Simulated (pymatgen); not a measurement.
# X-ray and neutron powder patterns of SrCo₆O₁₁

SrCo₆O₁₁ in the hexagonal space group P6₃/mmc; a = 5.585 Å and c = 12.299 Å (computed by DFT). The two patterns below are simulations from the same structure, for Cu Kα radiation (1.5418 Å) and neutrons of 1.1545 Å (without magnetic scattering). The axis Q = 4π sin θ/λ doesn’t depend on the wavelength, so lines of the same planes stand at the same place.

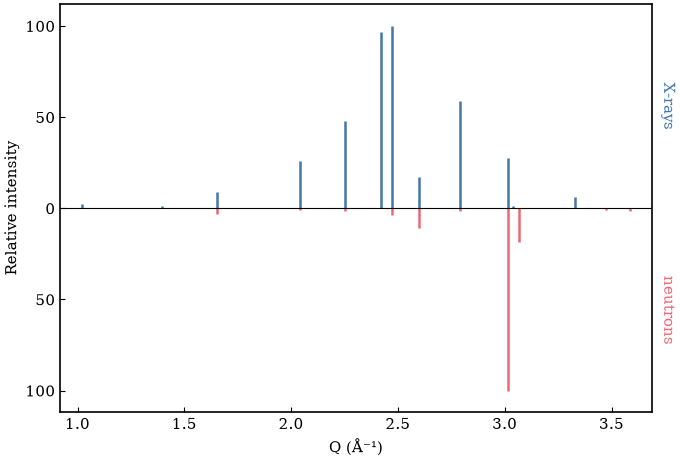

In the range that both cover, (112) (d = 2.543 Å) is the strongest line with X-rays and (203) (d = 2.083 Å) with neutrons. (203) goes from 28 % with X-rays to 100 % with neutrons. (112) goes from 100 % with X-rays to 4 % with neutrons. X-rays scatter from electrons, so Sr with 38 of them outweighs O with 8, and the atoms' scattering falls off towards high Q. Neutrons scatter from nuclei, without such a fall-off, and with scattering lengths that have nothing to do with the number of electrons: 7.0 fm for Sr, 2.5 fm for Co and 5.8 fm for O. The X-ray pattern was computed with B factors of 0.5 to 0.7 Å², the neutron pattern with B factors of 0.4 to 0.5 Å². Both patterns are scaled to their strongest line in the range shown; lines under about 1 % are missing. The structure is taken as given: this run doesn't tell whether it is the form that the compound takes at room conditions.

Wall times of the underlying runs (pymatgen, SrCo6O11), all on 1 thread of Arm Neoverse N1, shared host:

| run | wall time |
| --- | --- |
| X-ray powder pattern | 2.7 s |
| neutron powder pattern | 2.7 s |
